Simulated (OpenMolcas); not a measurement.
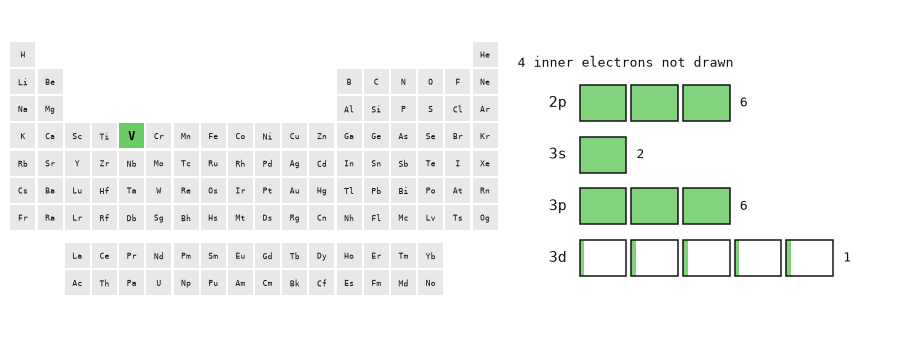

*Left, the place of vanadium in the periodic table; right, the outer shells of the leading configuration of the lowest level: a box for each of the 2l + 1 orbitals, shaded by the share of the shell that is filled, with the electron count at the right.*

Multiconfigurational calculation for V⁴⁺

System: V⁴⁺, among 6 point charges of −1.5 e at 1.52 Å, octahedron (Oh), whose field is part of the energies.
Method: state-averaged CASSCF, active space 1 electron in the shell 3d, basis ANO-RCC-VDZP, DKH2 scalar Hamiltonian, spin-orbit coupling by RASSI with atomic mean-field integrals (OpenMolcas).

**Input**
```
&GATEWAY
Coord
1

V 0.0 0.0 0.0
Basis=ANO-RCC-VDZP
Group=XYZ
NoMove
AngMom=0.0 0.0 0.0
AMFI
XField
3 Angstrom 0
1.520000 0.000000 0.000000 -1.500000
0.000000 1.520000 0.000000 -1.500000
0.000000 0.000000 1.520000 -1.500000
&SEWARD
&RASSCF
FileOrb=start.orb
Symmetry=1
Spin=2
nActEl=1 0 0
Inactive=3 6
Ras2=5 0
CIRoot=5 5 1
SDav=5
CIMx=300
Iter=120 100
PrWF=0.3
OrbListing=Nothing
MaxOrb=0
>>> COPY $Project.JobIph JOB001
&RASSI
NrOfJobIphs=1 5
1 2 3 4 5
IphNames
JOB001
EJob
SpinOrbit
DIPRint=1.0
SOCoupling=1000.0
Subsets=2
Property=9
'ANGMOM' 1 'ANGMOM' 2 'ANGMOM' 3 'MLTPL  1' 1 'MLTPL  1' 2 'MLTPL  1' 3
'AMFI' 1 'AMFI' 2 'AMFI' 3
SOProperty=3
'ANGMOM' 1 'ANGMOM' 2 'ANGMOM' 3
```

The file start.orb holds starting orbitals from an earlier step. A driver script formed the levels outside the program, from RASSI's spin-orbit matrix and the active-space energies, averaged over the components of each term or state.

Launched with:
```bash
OMP_NUM_THREADS=1 MOLCAS_MEM=1689 MOLCAS_PROJECT=a pymolcas a.inp > a.log  # once for each step of the input, in one work folder
```

**Log (extracts)**
```
--- SEWARD ---
Basis set label: V.ANO-RCC...5S4P2D1F.

      Electronic valence basis set:
      ------------------
      Associated Effective Charge  23.000000 au
      Associated Actual Charge     23.000000 au
      Nuclear Model: Point charge

      Shell  nPrim  nBasis  Cartesian Spherical Contaminant
         s      21       5        X
         p      15       4        X
         d      10       2                 X
         f       6       1                 X
                  Relativistic Douglas-Kroll-Hess integrals:
                    - DKH order of Hamiltonian: 2
                    - DKH order of Properties : 0
                  Atomic mean-field integrals
--- RASSCF ---
Wave function specifications:
      -----------------------------

      Number of closed shell electrons          18
      Number of electrons in active shells       1
      Max number of holes in RAS1 space          0
      Max nr of electrons in RAS3 space          0
      Number of inactive orbitals                9
      Number of active orbitals                  5
      Number of secondary orbitals              20
      Spin quantum number                      0.5
      State symmetry                             1
Orbital specifications:
      -----------------------

      Symmetry species                           1   2
                                                ag  au
      Frozen orbitals                            0   0
      Inactive orbitals                          3   6
      Active orbitals                            5   0
      RAS1 orbitals                              0   0
      RAS2 orbitals                              5   0
      RAS3 orbitals                              0   0
      Secondary orbitals                         7  13
      Deleted orbitals                           0   0
      Number of basis functions                 15  19
      Number of CSFs                             5
      Number of root(s) required                 5
      Iter CI   SX   CI       RASSCF       Energy    max ROT     max BLB   max BLB  Level Ln srch  Step   QN
          iter iter root      energy       change     param      element    value   shift minimum  type update
 Nr of preliminary CI iterations:   1
        1   1    6    0  -956.98263291    0.00E+00  -2.36E-01*   5  11 2 -5.33E-01*  0.75   0.00    SX    NO
        2   1    6    0  -957.21362499   -2.31E-01*  7.72E-02    6   9 2  4.72E-02*  0.86   0.00    SX    NO
        3   1    5    0  -957.22413004   -1.05E-02*  2.71E-02    4  10 2  1.33E-02*  0.89   0.00    SX    NO
        4   1    5    0  -957.22551341   -1.38E-03*  1.00E-02    6  12 2  7.05E-03*  0.90   0.00    SX    NO
        5   1    4    0  -957.22573284   -2.19E-04*  6.50E-03    6  12 2  2.98E-03*  0.90   1.67    LS   YES
        6   1    4    0  -957.22577480   -4.20E-05*  6.59E-04    5   8 2 -4.88E-04*  0.90   1.03    QN   YES
        7   1    4    0  -957.22577553   -7.33E-07* -3.33E-04    6   9 2 -1.88E-04*  0.90   1.51    LS   YES
        8   1    4    0  -957.22577562   -9.32E-08*  1.22E-04    4  10 2 -1.35E-04*  0.90   1.00    QN   YES
        9   1    4    0  -957.22577564   -1.79E-08* -1.07E-05    5  11 2 -2.23E-05   0.90   1.14    QN   YES
       10   1    3    0  -957.22577564   -4.31E-10   9.72E-07    3  10 1 -2.60E-06   0.90   1.05    QN   YES
      Convergence after 10 iterations
       11   1    3    0  -957.22577564   -5.46E-12   9.72E-07    3  10 1 -4.91E-07   0.90   1.05    QN   YES
      Natural orbitals and occupation numbers for root  1
      sym 1:   1.000000   0.000000   0.000000   0.000000   0.000000
      Natural orbitals and occupation numbers for root  2
      sym 1:  -0.000000   0.000000   0.000000   1.000000   0.000000
      Natural orbitals and occupation numbers for root  3
      sym 1:   0.000000   1.000000   0.000000  -0.000000   0.000000
::    RASSCF root number  1 Total energy:   -957.24584645
::    RASSCF root number  2 Total energy:   -957.24584645
::    RASSCF root number  3 Total energy:   -957.24584645
::    RASSCF root number  4 Total energy:   -957.19566942
::    RASSCF root number  5 Total energy:   -957.19566942
--- RASSI ---
SPIN-FREE ENERGIES:
  (Shifted by EMIN (a.u.) =       -957.2458464537)

 SF State       Relative EMIN(au)   Rel lowest level(eV)    D:o, cm**(-1)      L_eff

     1             0.0000000000        0.0000000000              0.0000         2.0
     2             0.0000000000        0.0000000000              0.0000         2.0
     3             0.0000000000        0.0000000000              0.0000         2.0
     4             0.0501770314        1.3653865824          11012.5855         2.0
     5             0.0501770314        1.3653865824          11012.5855         2.0
     Dipole printing threshold changed to   1.00000000E+00
Eigenvalues of complex Hamiltonian:
   -----------------------------------
  (Shifted by EMIN (a.u.) =       -957.2458464537)

 SO State       Relative EMIN(au)   Rel lowest level(eV)    D:o, cm**(-1)     J-value

     1            -0.0005590873        0.0000000000              0.0000         1.7
     2            -0.0005590873        0.0000000000              0.0000         1.6
     3            -0.0005590873        0.0000000000              0.0000         1.4
     4            -0.0005590873        0.0000000000              0.0000         1.3
     5             0.0010481101        0.0437340699            352.7391         2.0
     6             0.0010481101        0.0437340699            352.7391         2.0
     7             0.0502120637        1.3815533994          11142.9796         2.1
     8             0.0502120637        1.3815533994          11142.9796         2.1
     9             0.0502120637        1.3815533994          11142.9796         1.2
    10             0.0502120637        1.3815533994          11142.9796         1.2
Weights of the five most important spin-orbit-free states for each spin-orbit state.

 SO State  Total energy (au)           Spin-free states, spin, and weights
 -------------------------------------------------------------------------------------------------------
    1        -0.000559       3 0.5  0.6662    2 0.5  0.1666    1 0.5  0.1665    5 0.5  0.0005    4 0.5  0.0002
    2        -0.000559       2 0.5  0.5243    1 0.5  0.2570    3 0.5  0.2180    5 0.5  0.0004    4 0.5  0.0003
    3        -0.000559       3 0.5  0.4482    1 0.5  0.4090    2 0.5  0.1421    4 0.5  0.0004    5 0.5  0.0003
    4        -0.000559       1 0.5  0.4999    2 0.5  0.4994    4 0.5  0.0005    5 0.5  0.0002    3 0.5  0.0000
    5         0.001048       2 0.5  0.3333    3 0.5  0.3333    1 0.5  0.3333    5 0.5  0.0000    4 0.5  0.0000
    6         0.001048       2 0.5  0.3333    1 0.5  0.3333    3 0.5  0.3333    5 0.5  0.0000    4 0.5  0.0000
    7         0.050212       5 0.5  0.9993    2 0.5  0.0003    3 0.5  0.0003    1 0.5  0.0000    4 0.5  0.0000
    8         0.050212       5 0.5  0.9993    2 0.5  0.0003    3 0.5  0.0003    1 0.5  0.0000    4 0.5  0.0000
    9         0.050212       4 0.5  0.9993    1 0.5  0.0005    3 0.5  0.0001    2 0.5  0.0001    5 0.5  0.0000
   10         0.050212       4 0.5  0.9993    1 0.5  0.0005    3 0.5  0.0001    2 0.5  0.0001    5 0.5  0.0000
 -------------------------------------------------------------------------------------------------------
```

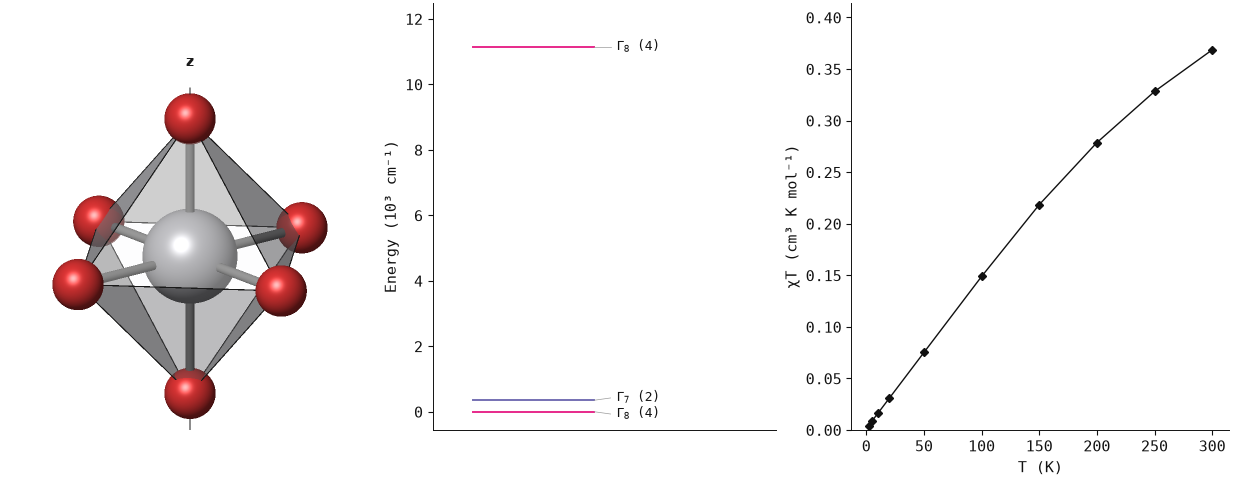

*V⁴⁺ (3d) among 6 point charges of −1.5 e at 1.52 Å, arranged as: octahedron (Oh), with its levels and susceptibility. Labels give the representation in O, Td, D4 or D3 as the site allows (double group for half-integer spin) where it could be assigned and, in brackets, the degeneracy; spin-free states, where drawn, share the zero of the spin-orbit levels. Powder susceptibility by Van Vleck's formula.*

The ground level is Γ₈, 4-fold degenerate, 100 % from states of spin multiplicity 2. The next level lies at 353 cm⁻¹ (Γ₇). χT is close to 0 cm³ K mol⁻¹ at 2 K and 0.369 at 300 K, an effective moment of 1.72 μB.

**Results in brief**

- outcome: converged
- energy of the lowest spin-free term: −957.24585 hartree
- energy of the lowest spin-orbit level: −957.24641 hartree
- largest spread among components of a term: 0.0 cm⁻¹
- hardware: 1 CPU thread, shared host
- wall time: 3.3 s

**Remarks**

Caveats: point charges lack covalency, field too small at true ligand charges.
